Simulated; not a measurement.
**Iodine, solid I2 (Cmce) under PBE: ground state and equation of state**

What does PBE give for iodine in the solid I2 (Cmce) structure? We relax it, solve it on a dense k-mesh, switch on spin-orbit coupling, then scale the cell to 7 volumes from 88 to 112 % of the relaxed one and try a fit of the equation of state. The k-meshes are 5×5×2 for the relaxation; 7×7×3 for the dense run; 6×6×3 for spin-orbit coupling; 7×7×3 for the volumes. It starts from a measured cell (COD).

Computed with an electronic-structure code (DFT PBE, plane waves (420 eV) with PAW, scalar-relativistic, unless a step says otherwise).

**1. Starting point**

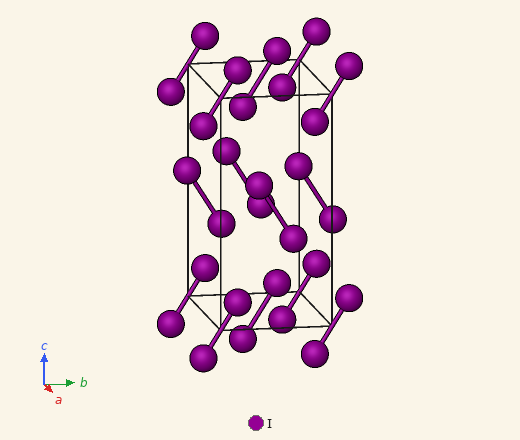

Start, viewed slightly off an axis; iodine purple. The conventional cell is drawn; the run uses a primitive one. Molecules are drawn whole.

Structure file:

```
I
1.0
     3.57945   -2.34575    0.00000
     3.57945    2.34575    0.00000
     0.00000    0.00000    9.80140
I
4
Direct
  0.84600 0.15400 0.11742
  0.65400 0.34600 0.61742
  0.15400 0.84600 0.88258
  0.34600 0.65400 0.38258
```

**2. Relaxation of the cell**

Contents of input.yaml:

```yaml
crystal:
  lattice:
    - [3.57945, -2.34575, 0.0]
    - [3.57945, 2.34575, 0.0]
    - [0.0, 0.0, 9.8014]
  atoms:
    - { symbol: I, position: [0.846, 0.154, 0.11742] }
    - { symbol: I, position: [0.654, 0.346, 0.61742] }
    - { symbol: I, position: [0.154, 0.846, 0.88258] }
    - { symbol: I, position: [0.346, 0.654, 0.38258] }
hamiltonian:
  xc: pbe
  pseudopotentials:
    kind: paw
    paw:
      I: "pseudopotentials/I.paw"
basis:
  ecutwfc: 420
  fft_grid_basis: typed
kpoints:
  mp_grid: { grid: [5, 5, 2], shift: [0, 0, 0] }
magnetization:
  spin_polarized: false
scf:
  occupations: { method: fermi_dirac, width: 0.05 }
relax:
  max_steps: 60
  f_tol: 0.01
  cell: {}
```

Standard output (excerpt; [...] marks lines left out):

```text
[...]
Pseudopotentials: kind: paw
Pseudopotential: I, paw, valence charge 17, recommended cutoff 420 eV (normal), <dir>
Functional definition: PBE
[...]
Crystal: 4 atoms, lattice volume = 164.595 Å³
Basis set: ecut = 420 eV, 3205 PW (Γ), exchange–correlation on 60×60×144 points (8 copies of the dense FFT grid, shifted against one another)
Bands: 41, of which v1, the nominal top of the filled ones, is band 34 counted from 1 (33 counted from 0)
Symmetry: 8 space group operations
Space group: Cmce (ITA 64), of the structure as read, at distance tolerance 5.5e-5 Å
k-points: 18 of 50
[...]
SCF iter   1: F=—  HF=-30051.443586 eV  |F-HF|=—  |Δ(HF+E_count)|=         —  Δρ=1.25e-3  dr2=2.01e-3  ethr=1.77e-3  ⟨swp⟩=9.3  Hψ=3582  notcnv=0  defer=5
[...]
relax step   1: F+E_penalty+E_count = -30051.44467540 eV  Δ(F+E_penalty+E_count) = +0.000e0 eV  max|allowed force component| = 4.945e-1 eV/Å  Δτ_max = 0.0000 Å  P = +1.590 GPa  Ω = 164.595 Å³  (7 SCF iters, dr2 threshold 1.00e-7 eV, accepted)
[...]
relax step   4: F+E_penalty+E_count = -30051.59274979 eV  Δ(F+E_penalty+E_count) = -4.888e-3 eV  max|allowed force component| = 5.133e-2 eV/Å  Δτ_max = 0.0274 Å  P = +0.489 GPa  Ω = 183.156 Å³  energy of the carried Pulay correction = -1.859e-3 eV  (6 SCF iters, dr2 threshold 4.00e-7 eV, accepted)
[...]
SCF converged after 9 iterations
Free energy (F): -30051.627256 eV
[...]
E sigma→0 (E₀):  -30051.627253 eV
Entropy (-TS):   -0.000006 eV (-0.001 meV/atom)
Fermi energy:    3.573218 eV
[...]
--- Forces (eV/Å), atoms counted from 1 ---
  atom   1  I     -0.00000000    -0.00059305     0.00190128
  atom   2  I      0.00000000     0.00059305     0.00190128
  atom   3  I      0.00000000     0.00059305    -0.00190128
  atom   4  I     -0.00000000    -0.00059305    -0.00190128
[...]
--- Stress (GPa, compression-positive) ---
        0.025809       0.000000      -0.000000
        0.000000      -0.013897      -0.000000
       -0.000000      -0.000000      -0.022524
  P = ⅓ Tr σ = -0.0035 GPa (-0.035 kbar)
--- Relaxed structure (12 steps of the walk, 11 accepted, 2 SCFs on fresh bases) ---
  F+E_penalty+E_count = -30051.62725555 eV   max|allowed force component| = 1.901e-3 eV/Å   (the final SCF, on the basis selected at the relaxed cell)
  cell:  # Å, volume = 203.1683 Å³
    - [4.4691335775091705, -2.301558619651961, 5.7459590489726426e-33]
    - [4.4691335775091705, 2.301558619651961, 8.34269258239338e-33]
    - [1.9289068166851182e-32, 5.4250504219268945e-33, 9.875987792873644]
  atoms:
    - { symbol: I, position: [0.8427352896465012, 0.1572647103534986, 0.122014972595091] }
    - { symbol: I, position: [0.6572647103534986, 0.34273528964650124, 0.622014972595091] }
    - { symbol: I, position: [0.1572647103534986, 0.8427352896465012, 0.8779850274049091] }
    - { symbol: I, position: [0.34273528964650124, 0.6572647103534986, 0.37798502740490897] }
```

Wall time 2 min (1 thread of an x86-64 CPU, shared host); peak memory 0.68 GiB.

The steps of the relaxation:

```tsv
step	energy change (meV/atom)	largest force (eV/Å)	pressure (GPa)	volume (Å³/atom)	accepted
1	0.00	0.4945	1.59	41.149	yes
2	-26.76	0.0418	0.30	43.813	yes
3	-35.80	0.0465	0.01	45.362	yes
4	-37.02	0.0513	0.49	45.789	yes
5	-39.43	0.0244	0.00	46.489	yes
6	-39.70	0.0102	0.02	46.722	yes
7	-39.73	0.0013	0.00	46.693	yes
8	-42.20	0.0014	0.11	46.693	yes
9	-43.61	0.0083	0.08	47.492	yes
10	-43.17	0.1102	0.37	49.455	no
11	-44.47	0.0012	0.05	48.484	yes
12	-45.03	0.0051	0.03	49.498	yes
13	-45.24	0.0019	-0.01	50.792	yes
14	-45.65	0.0019	0.00	50.792	yes
```

Steps that repeat a cell are solved on a basis chosen anew, so their changes of energy are no gain of the relaxation.

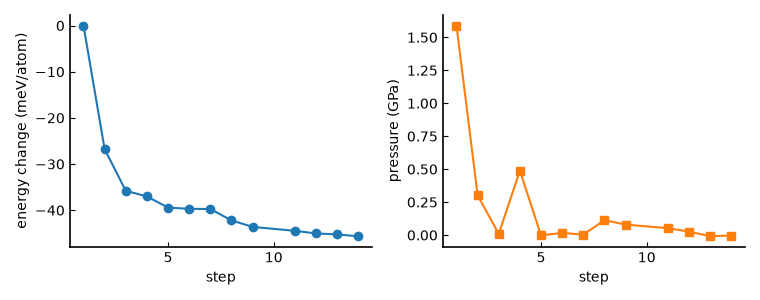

Energy and pressure over the accepted steps.

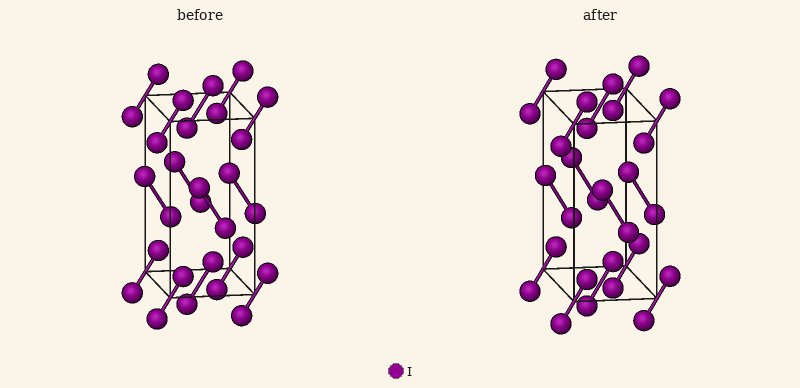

The structure before (left) and after (right), drawn at the same scale. The cells drawn are those of the first picture.

The cell of the run, before and after:

|  | before | after | change |
| --- | --- | --- | --- |
| a (Å) | 4.280 | 5.027 | +17.5 % |
| b (Å) | 4.280 | 5.027 | +17.5 % |
| c (Å) | 9.801 | 9.876 | +0.8 % |
| γ (°) | 66.48 | 54.50 | -18.0 % |
| volume (Å³/atom) | 41.149 | 50.792 | +23.4 % |
| shortest distance (Å) | 2.718 | 2.811 | +3.4 % |
| space group (spins left aside) | Cmce | Cmce | same |

Without a dispersion term the weakly bound parts drift apart on a nearly flat energy curve, so this spacing is not a real equilibrium.

**3. The energy on a finer k-mesh**

Contents of input.yaml:

```yaml
crystal:
  lattice:
    - [4.4691335775, -2.3015586197, 0.0]
    - [4.4691335775, 2.3015586197, 0.0]
    - [0.0, 0.0, 9.8759877929]
  atoms:
    - { symbol: I, position: [0.8427352896, 0.1572647104, 0.1220149726] }
    - { symbol: I, position: [0.6572647104, 0.3427352896, 0.6220149726] }
    - { symbol: I, position: [0.1572647104, 0.8427352896, 0.8779850274] }
    - { symbol: I, position: [0.3427352896, 0.6572647104, 0.3779850274] }
hamiltonian:
  xc: pbe
  pseudopotentials:
    kind: paw
    paw:
      I: "pseudopotentials/I.paw"
basis:
  ecutwfc: 420
  fft_grid_basis: typed
kpoints:
  mp_grid: { grid: [7, 7, 3], shift: [0, 0, 0] }
magnetization:
  spin_polarized: false
scf:
  occupations: { method: fermi_dirac, width: 0.05 }
```

Standard output (excerpt; [...] marks lines left out):

```text
[...]
[... 3 set-up lines as earlier in the session ...]
[...]
Crystal: 4 atoms, lattice volume = 203.168 Å³
Basis set: ecut = 420 eV, 3981 PW (Γ)
Bands: 39, of which v1, the nominal top of the filled ones, is band 34 counted from 1 (33 counted from 0)
[... 1 set-up line as earlier in the session ...]
Space group: Cmce (ITA 64), of the structure as read, at distance tolerance 5.9e-5 Å
k-points: 32 of 147
[...]
SCF iter   1: F=—  HF=-30051.631534 eV  |F-HF|=—  |Δ(HF+E_count)|=         —  Δρ=8.74e-4  dr2=1.25e-3  ethr=1.77e-3  ⟨swp⟩=9.2  Hψ=5853  notcnv=0
[...]
SCF iter   7: F=-30051.632936 eV  HF=-30051.632936 eV  |F-HF|=4.51e-8  |Δ(HF+E_count)|=   2.08e-7  Δρ=4.67e-6  dr2=6.90e-8  ethr=1.47e-10  ⟨swp⟩=1.5  Hψ=3976  notcnv=0
[...]
SCF converged after 7 iterations
Free energy (F): -30051.632936 eV
[...]
E sigma→0 (E₀):  -30051.632932 eV
Entropy (-TS):   -0.000006 eV (-0.002 meV/atom)
Fermi energy:    3.551544 eV
[...]
```

Run time: 13 s. Hardware: 1 thread of an x86-64 CPU, shared host; peak memory 0.68 GiB.

**4. Spin-orbit coupling switched on**

input.yaml: that of step 3 with these lines changed.

```diff
@@ -13,3 +13,3 @@
   pseudopotentials:
-    kind: paw
+    kind: paw_fr
     paw:
@@ -20,5 +20,6 @@
 kpoints:
-  mp_grid: { grid: [7, 7, 3], shift: [0, 0, 0] }
+  mp_grid: { grid: [6, 6, 3], shift: [0, 0, 0] }
 magnetization:
-  spin_polarized: false
+  noncollinear: true
+  spin_orbit: true
 scf:
```

Standard output:

```text
Engine: dft, x86_64-unknown-linux-gnu
Pseudopotentials: kind: paw_fr
Pseudopotential: I, paw_fr, valence charge 17, recommended cutoff 420 eV (normal), <dir>
[... 1 set-up line as earlier in the session ...]
  parameter kappa = 0.804
  parameter beta = 0.06672455060314922
  exchange = pbe_x(kappa = kappa, mu = beta*pi^2/3)
  correlation = pbe_c(beta = beta)
non-collinear run that drives no moment, with spin-orbit: no starting moment large enough to seed its density (crystal.atoms[].spin), no starting occupations that ask for one, no magnetisation constraint and no magnetic field, so the semilocal B_xc is pinned to zero
Crystal: 4 atoms, lattice volume = 203.168 Å³
Basis set: ecut = 420 eV, 3981 PW (Γ)
Bands: 82, of which v1, the nominal top of the filled ones, is band 68 counted from 1 (67 counted from 0)
Symmetry: 8 space group operations + 8 with time reversal
Magnetic group: BNS 64.470 (UNI 568), of the structure as read, at distance tolerance 5.9e-5 Å
k-points: 26 of 108
Projection manifold: j_resolved (fully-relativistic pseudo-atomic orbitals)
Non-local potential: I, projectors of the file, l = 0: 2, l = 1: 4, l = 2: 4, l = 3: 4
PAW form: soft (Blöchl's): semilocal exchange-correlation on the pseudo side does not see the compensation charge
PAW one-centre angular grid: I, 590 points (default); XC on 96 Gauss nodes
Initial density: superposition of atomic densities (chi_scale 0.1, normalization cell)
Initial wavefunctions: pseudopotential atomic-orbital guess
Functional: x = pbe(κ = 0.804, μ = 0.2195149727645171), c = pbe(β = 0.06672455060314922)
SCF iter   1: F=—  HF=-30064.103439 eV  |F-HF|=—  |Δ(HF+E_count)|=         —  Δρ=1.81e-2  dr2=6.17e-1  dr2_m=0.00e0 (ungated)  ethr=3.10e-3  |M|=0.00e0 ∫|m|=0.00e0 μB  |m|>n=0.0e0 m-floor=0.0e0 τ_xc=0.0e0  β_m=0.30  ⟨swp⟩=10.8  Hψ=5966  notcnv=0  defer=42
preconditioner: auto → Resta (q_TF=auto, 2.273 Å⁻¹)  ε∞=2.9  [insulator: Δε(μ)=1.063 eV  Ē_g=9.918 eV  σ=0.050 eV  W_gap=1.00  n_scr=36 (ndim 8)  ℏωp=13.8 eV  f_vac=0.246  D(μ)=0.00/eV (n_scr^D=0)  ε∞_Penn≈2.9]
spin=Noncollinear: Resta preconditioning applied to the charge; magnetization (m_x, m_y, m_z) channels mix plain (no charge-response kernel on spin).
SCF iter   2: F=—  HF=-30063.997627 eV  |F-HF|=—  |Δ(HF+E_count)|=   1.06e-1  Δρ=1.27e-2  dr2=3.04e-1  dr2_m=0.00e0 (ungated)  ethr=9.08e-4  |M|=0.00e0 ∫|m|=0.00e0 μB  |m|>n=0.0e0 m-floor=0.0e0 τ_xc=0.0e0  β_m=0.65  ⟨swp⟩=2.0  Hψ=1342  notcnv=0  defer=114
SCF iter   3: F=—  HF=-30063.897091 eV  |F-HF|=—  |Δ(HF+E_count)|=   1.01e-1  Δρ=1.25e-3  dr2=4.21e-3  dr2_m=0.00e0 (ungated)  ethr=4.47e-4  |M|=0.00e0 ∫|m|=0.00e0 μB  |m|>n=0.0e0 m-floor=0.0e0 τ_xc=0.0e0  β_m=0.61  ⟨swp⟩=3.2  Hψ=1574  notcnv=0  defer=138
SCF iter   4: F=—  HF=-30063.896676 eV  |F-HF|=—  |Δ(HF+E_count)|=   4.15e-4  Δρ=4.85e-4  dr2=5.84e-4  dr2_m=0.00e0 (ungated)  ethr=6.19e-6  |M|=0.00e0 ∫|m|=0.00e0 μB  |m|>n=0.0e0 m-floor=0.0e0 τ_xc=0.0e0  β_m=0.81  ⟨swp⟩=3.1  Hψ=2263  notcnv=0  defer=128
SCF iter   5: F=—  HF=-30063.896996 eV  |F-HF|=—  |Δ(HF+E_count)|=   3.20e-4  Δρ=1.13e-4  dr2=4.46e-5  dr2_m=0.00e0 (ungated)  ethr=8.58e-7  |M|=0.00e0 ∫|m|=0.00e0 μB  |m|>n=0.0e0 m-floor=0.0e0 τ_xc=0.0e0  β_m=0.87  ⟨swp⟩=2.0  Hψ=1294  notcnv=0  defer=128
SCF iter   6: F=—  HF=-30063.897016 eV  |F-HF|=—  |Δ(HF+E_count)|=   2.04e-5  Δρ=3.55e-5  dr2=4.72e-6  dr2_m=0.00e0 (ungated)  ethr=6.56e-8  |M|=0.00e0 ∫|m|=0.00e0 μB  |m|>n=0.0e0 m-floor=0.0e0 τ_xc=0.0e0  β_m=0.94  ⟨swp⟩=2.2  Hψ=1458  notcnv=0  defer=128
SCF iter   7: F=—  HF=-30063.897020 eV  |F-HF|=—  |Δ(HF+E_count)|=   3.20e-6  Δρ=1.37e-5  dr2=4.23e-7  dr2_m=0.00e0 (ungated)  ethr=6.94e-9  |M|=0.00e0 ∫|m|=0.00e0 μB  |m|>n=0.0e0 m-floor=0.0e0 τ_xc=0.0e0  β_m=0.85  ⟨swp⟩=2.2  Hψ=1865  notcnv=0  defer=128
SCF iter   8: F=-30063.897020 eV  HF=-30063.897020 eV  |F-HF|=2.93e-8  |Δ(HF+E_count)|=   4.14e-8  Δρ=3.24e-6  dr2=3.37e-8  dr2_m=0.00e0 (ungated)  ethr=1.47e-10  |M|=0.00e0 ∫|m|=0.00e0 μB  |m|>n=0.0e0 m-floor=0.0e0 τ_xc=0.0e0  ⟨swp⟩=3.0  Hψ=2522  notcnv=0
SCF 1 converged in 8 iterations: F = -30063.897020 eV  dr2 = 3.37e-8
SCF converged after 8 iterations
Magnetization: |M| = 0.0000 μB,  M = (+0.0000, +0.0000, +0.0000) μB
Absolute magnetization: 0.0000 μB (∫|m|)
  site 0: m = (+0.0000, +0.0000, +0.0000) μB, |m| = 0.0000 μB  (R = 1.16 Å)
  site 1: m = (+0.0000, +0.0000, +0.0000) μB, |m| = 0.0000 μB  (R = 1.16 Å)
  site 2: m = (+0.0000, +0.0000, +0.0000) μB, |m| = 0.0000 μB  (R = 1.16 Å)
  site 3: m = (+0.0000, +0.0000, +0.0000) μB, |m| = 0.0000 μB  (R = 1.16 Å)
Free energy (F): -30063.897020 eV
Harris-Foulkes:  -30063.897020 eV  (|F-HF|=2.93e-8)
Internal energy: -30063.896995 eV  (E = F + TS)
E sigma→0 (E₀):  -30063.897007 eV
Entropy (-TS):   -0.000025 eV (-0.006 meV/atom)
Fermi energy:    3.632540 eV
--- Per-component energies (eV) ---
  E_band       = -1705.329062
  E_kinetic    = 753.577668
  E_local      = -9185.714753  (includes V_loc(G=0)·N_el)
  E_nonlocal   = -364.654622
  E_hartree    = 4630.194849
  E_xc         = -510.951181
  E_vxc        = -511.884379  (∫ρ·V_xc dr)
  E_paw        = -19272.640860  (= ΣΔE_a)
  E_vpaw       = -1657.045121  (= ΣTr[D̂ρ^β])
  E_aug_tail   = -0.000026  (compensation charges beyond the density's cutoff)
  E_ewald      = -6113.708071
  E_smearing   = -0.000025  (= −TS)
  E_closure    = 0.000000  (closes the sum)
  Σ components = -30063.897020   (vs F -30063.897020, Δ=0.00e0)
```

Wall time 66 s (1 thread of an x86-64 CPU, shared host); peak memory 1.1 GiB.

Side by side:

```tsv
	scalar-relativistic	with spin-orbit coupling
k-mesh	7×7×3	6×6×3
gap on the mesh	1.01 eV	0.89 eV
```

The meshes differ, so small differences between the columns need not come from spin-orbit coupling.

**5. Volume × 0.88**

Contents of input.yaml:

```yaml
crystal:
  lattice:
    - [4.2826990734, -2.2055467345, 0.0]
    - [4.2826990734, 2.2055467345, 0.0]
    - [0.0, 0.0, 9.4640008038]
  atoms:
    - { symbol: I, position: [0.8427352896, 0.1572647104, 0.1220149726] }
    - { symbol: I, position: [0.6572647104, 0.3427352896, 0.6220149726] }
    - { symbol: I, position: [0.1572647104, 0.8427352896, 0.8779850274] }
    - { symbol: I, position: [0.3427352896, 0.6572647104, 0.3779850274] }
hamiltonian:
  xc: pbe
  pseudopotentials:
    kind: paw
    paw:
      I: "pseudopotentials/I.paw"
basis:
  ecutwfc: 420
  fft_grid_basis: typed
kpoints:
  mp_grid: { grid: [7, 7, 3], shift: [0, 0, 0] }
magnetization:
  spin_polarized: false
scf:
  occupations: { method: fermi_dirac, width: 0.05 }
output:
  stress: true
```

Standard output (excerpt; [...] marks lines left out):

```text
[...]
[... 3 set-up lines as earlier in the session ...]
[...]
Crystal: 4 atoms, lattice volume = 178.788 Å³
Basis set: ecut = 420 eV, 3503 PW (Γ)
Bands: 39, of which v1, the nominal top of the filled ones, is band 34 counted from 1 (33 counted from 0)
[... 1 set-up line as earlier in the session ...]
Space group: Cmce (ITA 64), of the structure as read, at distance tolerance 5.6e-5 Å
k-points: 32 of 147
[...]
SCF iter   1: F=—  HF=-30051.411984 eV  |F-HF|=—  |Δ(HF+E_count)|=         —  Δρ=1.02e-3  dr2=1.56e-3  ethr=1.77e-3  ⟨swp⟩=9.1  Hψ=5851  notcnv=0
[...]
SCF iter   7: F=-30051.413561 eV  HF=-30051.413561 eV  |F-HF|=7.21e-9  |Δ(HF+E_count)|=   1.40e-8  Δρ=3.00e-6  dr2=2.78e-8  ethr=1.47e-10  ⟨swp⟩=5.0  Hψ=4271  notcnv=0
[...]
SCF converged after 7 iterations
Free energy (F): -30051.413561 eV
[...]
E sigma→0 (E₀):  -30051.413560 eV
Entropy (-TS):   -0.000001 eV (-0.000 meV/atom)
Fermi energy:    5.179512 eV
[...]
--- Stress (GPa, compression-positive) ---
        0.125130       0.000000       0.000000
        0.000000       3.413726       0.000000
        0.000000       0.000000       6.375217
  P = ⅓ Tr σ = 3.3047 GPa (33.047 kbar)
```

Wall time 12 s (1 thread of an x86-64 CPU, shared host); peak memory 0.67 GiB.

**6. Volume × 0.92**

input.yaml: that of step 5 with these lines changed.

```diff
@@ -2,5 +2,5 @@
   lattice:
-    - [4.2826990734, -2.2055467345, 0.0]
-    - [4.2826990734, 2.2055467345, 0.0]
-    - [0.0, 0.0, 9.4640008038]
+    - [4.3466293804, -2.2384701964, 0.0]
+    - [4.3466293804, 2.2384701964, 0.0]
+    - [0.0, 0.0, 9.6052753752]
   atoms:
```

Standard output (excerpt; [...] marks lines left out):

```text
[...]
[... 3 set-up lines as earlier in the session ...]
[...]
Crystal: 4 atoms, lattice volume = 186.915 Å³
Basis set: ecut = 420 eV, 3621 PW (Γ)
Bands: 39, of which v1, the nominal top of the filled ones, is band 34 counted from 1 (33 counted from 0)
[... 1 set-up line as earlier in the session ...]
Space group: Cmce (ITA 64), of the structure as read, at distance tolerance 5.7e-5 Å
k-points: 32 of 147
[...]
SCF iter   1: F=—  HF=-30051.543544 eV  |F-HF|=—  |Δ(HF+E_count)|=         —  Δρ=9.30e-4  dr2=1.23e-3  ethr=1.77e-3  ⟨swp⟩=9.0  Hψ=5853  notcnv=0
[...]
SCF iter   7: F=-30051.544625 eV  HF=-30051.544625 eV  |F-HF|=5.81e-9  |Δ(HF+E_count)|=   2.41e-8  Δρ=2.84e-6  dr2=2.55e-8  ethr=1.47e-10  ⟨swp⟩=5.0  Hψ=4264  notcnv=0
[...]
SCF converged after 7 iterations
Free energy (F): -30051.544625 eV
[...]
E sigma→0 (E₀):  -30051.544625 eV
Entropy (-TS):   -0.000001 eV (-0.000 meV/atom)
Fermi energy:    4.587968 eV
[...]
--- Stress (GPa, compression-positive) ---
        0.083264       0.000000       0.000000
        0.000000       1.985756       0.000000
        0.000000       0.000000       3.688473
  P = ⅓ Tr σ = 1.9192 GPa (19.192 kbar)
```

Run time: 11 s. Hardware: 1 thread of an x86-64 CPU, shared host; peak memory 0.67 GiB.

**7. Volume × 0.96**

input.yaml: that of step 6 with these lines changed.

```diff
@@ -2,5 +2,5 @@
   lattice:
-    - [4.3466293804, -2.2384701964, 0.0]
-    - [4.3466293804, 2.2384701964, 0.0]
-    - [0.0, 0.0, 9.6052753752]
+    - [4.4087324763, -2.270452663, 0.0]
+    - [4.4087324763, 2.270452663, 0.0]
+    - [0.0, 0.0, 9.7425121363]
   atoms:
```

Standard output (excerpt; [...] marks lines left out):

```text
[...]
[... 3 set-up lines as earlier in the session ...]
[...]
Crystal: 4 atoms, lattice volume = 195.042 Å³
Basis set: ecut = 420 eV, 3829 PW (Γ)
Bands: 39, of which v1, the nominal top of the filled ones, is band 34 counted from 1 (33 counted from 0)
[... 1 set-up line as earlier in the session ...]
Space group: Cmce (ITA 64), of the structure as read, at distance tolerance 5.8e-5 Å
k-points: 32 of 147
[...]
SCF iter   1: F=—  HF=-30051.611845 eV  |F-HF|=—  |Δ(HF+E_count)|=         —  Δρ=8.87e-4  dr2=1.15e-3  ethr=1.77e-3  ⟨swp⟩=9.1  Hψ=5852  notcnv=0
[...]
SCF iter   7: F=-30051.613275 eV  HF=-30051.613275 eV  |F-HF|=1.96e-9  |Δ(HF+E_count)|=   2.65e-8  Δρ=2.32e-6  dr2=1.59e-8  ethr=1.47e-10  ⟨swp⟩=5.0  Hψ=4267  notcnv=0
[...]
SCF converged after 7 iterations
Free energy (F): -30051.613275 eV
[...]
E sigma→0 (E₀):  -30051.613273 eV
Entropy (-TS):   -0.000003 eV (-0.001 meV/atom)
Fermi energy:    4.047311 eV
[...]
--- Stress (GPa, compression-positive) ---
        0.050910       0.000000       0.000000
        0.000000       0.868775       0.000000
        0.000000       0.000000       1.574696
  P = ⅓ Tr σ = 0.8315 GPa (8.315 kbar)
```

Wall time 12 s (1 thread of an x86-64 CPU, shared host); peak memory 0.69 GiB.

**8. Volume × 1.0**

input.yaml: that of step 7 with these lines changed.

```diff
@@ -2,5 +2,5 @@
   lattice:
-    - [4.4087324763, -2.270452663, 0.0]
-    - [4.4087324763, 2.270452663, 0.0]
-    - [0.0, 0.0, 9.7425121363]
+    - [4.4691335775, -2.3015586197, 0.0]
+    - [4.4691335775, 2.3015586197, 0.0]
+    - [0.0, 0.0, 9.8759877929]
   atoms:
```

Standard output (excerpt; [...] marks lines left out):

```text
[...]
[... 3 set-up lines as earlier in the session ...]
[...]
Crystal: 4 atoms, lattice volume = 203.168 Å³
Basis set: ecut = 420 eV, 3981 PW (Γ)
Bands: 39, of which v1, the nominal top of the filled ones, is band 34 counted from 1 (33 counted from 0)
[... 2 set-up lines as earlier in the session ...]
k-points: 32 of 147
[...]
SCF iter   1: F=—  HF=-30051.631534 eV  |F-HF|=—  |Δ(HF+E_count)|=         —  Δρ=8.74e-4  dr2=1.25e-3  ethr=1.77e-3  ⟨swp⟩=9.2  Hψ=5853  notcnv=0
[...]
SCF iter   7: F=-30051.632936 eV  HF=-30051.632936 eV  |F-HF|=4.43e-8  |Δ(HF+E_count)|=   2.08e-7  Δρ=4.65e-6  dr2=6.79e-8  ethr=1.47e-10  ⟨swp⟩=3.5  Hψ=5339  notcnv=0
[...]
SCF converged after 7 iterations
Free energy (F): -30051.632936 eV
[...]
E sigma→0 (E₀):  -30051.632932 eV
Entropy (-TS):   -0.000006 eV (-0.002 meV/atom)
Fermi energy:    3.551544 eV
[...]
--- Stress (GPa, compression-positive) ---
        0.025824       0.000000       0.000000
        0.000000      -0.004619       0.000000
        0.000000       0.000000      -0.087940
  P = ⅓ Tr σ = -0.0222 GPa (-0.222 kbar)
```

Wall time 14 s (1 thread of an x86-64 CPU, shared host); peak memory 0.69 GiB.

(Part 1 of 2 ends here.)
